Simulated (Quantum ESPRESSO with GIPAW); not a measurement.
# ¹¹⁹Sn powder pattern of SnS₂ at rest

Berndtite-2T (SnS₂), space group P3̄m1, No. 164. GIPAW with PBE, as programmed for Quantum ESPRESSO, gave the shielding tensors, after the atoms had been relaxed in the given cell. The plot shows what the Sn site would give in a powder that doesn't spin, from the shielding tensor alone; couplings to other nuclei are left out, and 1.7 ppm of broadening is added. No reference line is used, so all values count from the isotropic shift.

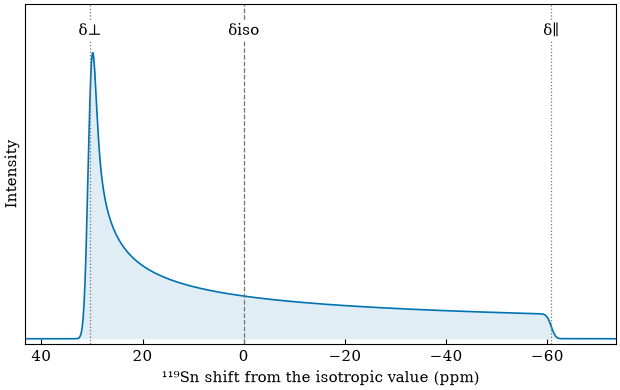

Each Sn atom has six S at 2.58 Å. Two of the three principal shifts coincide, so the pattern has one high edge at δ⊥ = 30.4 ppm, where the field lies across the unique axis, and runs out at δ∥ = −60.8 ppm, where it lies along it. Far more crystallites have the axis across the field than along it, which is why the edge at δ⊥ is the high one. The span is 91.2 ppm and the skew 1.00. Fast spinning at the magic angle would gather all this into one line at zero, the mean of the three. Spin–orbit coupling, which Sn would call for, is left out.

Values given without a source come from calculations.

Wall times in the study that this comes from, which may hold more runs than are used here (PBE, SnS2, 3 atoms, k-mesh 14×14×8, cutoff 55 Ry), all on 4 MPI ranks of Arm Neoverse V1, shared host:

| program | run | wall time |
| --- | --- | --- |
| Quantum ESPRESSO | SCF | 50 s |
| Quantum ESPRESSO's gipaw.x | NMR shieldings | 16 min |

Each time is that of one step. Some steps read the files of earlier runs, which need not all be listed here.

[This study's Quantum ESPRESSO runs used a patched development version (8.0dev).]
